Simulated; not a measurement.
This input was run:

```
crystal:
  lattice:
    - [0.0, 4.5630469337, 4.5630469337]
    - [4.5630469337, 0.0, 4.5630469337]
    - [4.5630469337, 4.5630469337, 0.0]
  atoms:
    - { symbol: Ca, position: [0.5, 0.5, 0.5] }
    - { symbol: Al, position: [0.25, 0.25, 0.25] }
    - { symbol: Br, position: [0.874585171, 0.3762444869, 0.874585171] }
    - { symbol: Br, position: [0.874585171, 0.874585171, 0.874585171] }
    - { symbol: Br, position: [0.874585171, 0.874585171, 0.3762444869] }
    - { symbol: Br, position: [0.3762444869, 0.874585171, 0.874585171] }
basis:
  ecutwfc: 420
kpoints:
  mp_grid: { grid: [8, 8, 8] }
  band_path:
    path:
      - [[0.0, 0.0, 0.0], [-0.5, -0.5, 0.0], [-0.375, -0.375, 0.25]]
      - [[-0.375, 0.0, 0.375], [0.0, 0.0, 0.0], [0.0, 0.0, 0.5], [-0.5, -0.25, 0.25], [-0.5, -0.5, 0.0]]
    npoints: 14
hamiltonian:
  xc: pbe
scf:
  occupations: { method: gaussian, width: 0.1 }
  n_extra_bands: 15
output:
  forces: true
  stress: true
  eigenvalues: true
  populations: true
  dos: { projected: true, de: 0.02, nscf_kmesh: { grid: [10, 10, 10] } }
  bader: true
  write_density: true
  write_potential: true
  elf: true
  volumetric_format: npy
```

Command:
```bash
dft run input.yaml --threads 1 --pin off --max-ram 2048MiB --backend cpu --events-out ev --progress --plain --runs-dir out
```

What will the band structure and density of states look like? The path is Γ–X–U|K–Γ–L–W–X.

A metal: 3 bands cross the Fermi level along this path. At Γ the nearest levels lie 0.70 eV below and 0.12 eV above the Fermi level. The density of states at the Fermi level isn't well fixed here: it changes fast, and within 0.3 eV it runs from 1 to 12 per eV and cell.

The structure is an invented one, so it need not be a known or stable phase.

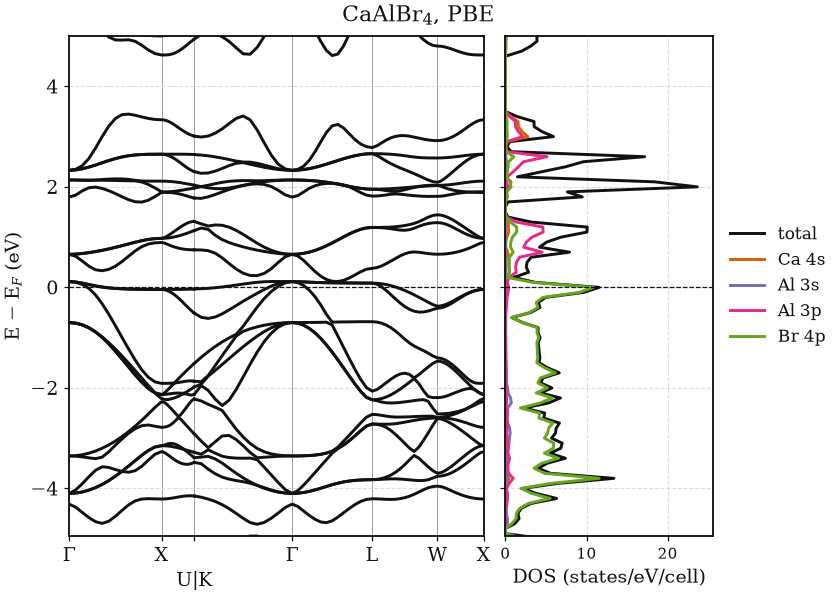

Band structure and density of states. Energies are counted from the Fermi level. The partial curves are projected on Löwdin-orthogonalised atomic shells; they sum to less than the total at higher energies, where shells without a projector contribute.

Time and hardware: the PBE single point behind this (6 atoms in its input) took 74 s on one thread of Arm Neoverse V2, with a peak memory of 0.6 GiB. The host was shared with other jobs. The program was a development build.
